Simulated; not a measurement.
# ZrN: vibrational heat capacity

ZrN, cubic, space group Fm3̄m (No. 225), with a = 4.552 Å. The phonons behind the curve were computed with PBEsol by density-functional perturbation theory on 4 × 4 × 4 wavevectors, at the computed lattice constants.

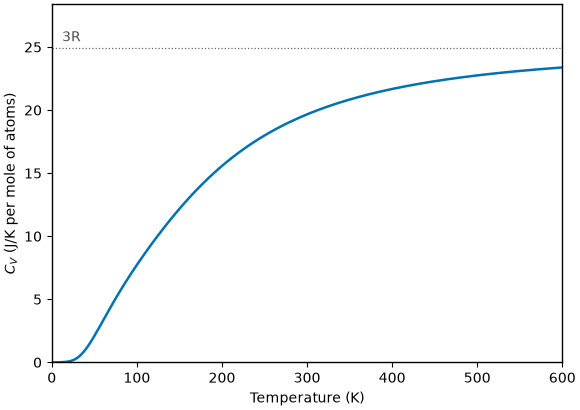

At 300 K the heat capacity is 19.7 J/K per mole of atoms, 79 % of the classical 3R = 24.9. Half of 3R is reached at 154 K and 90 % at 466 K. The highest phonon frequency is 526 cm⁻¹, which corresponds to 756 K: far below that temperature the stiffest modes are hardly excited. The calculation is harmonic and at constant volume, so a measured heat capacity at constant pressure lies somewhat higher at high temperature.

Cost of the run (DFPT phonons, PBEsol, ZrN, 2 atoms, k-mesh 20×20×20, cutoff 420 eV, q-mesh 4×4×4): 13 min of wall time on 4 threads of Intel Xeon at 2.70GHz, shared host.
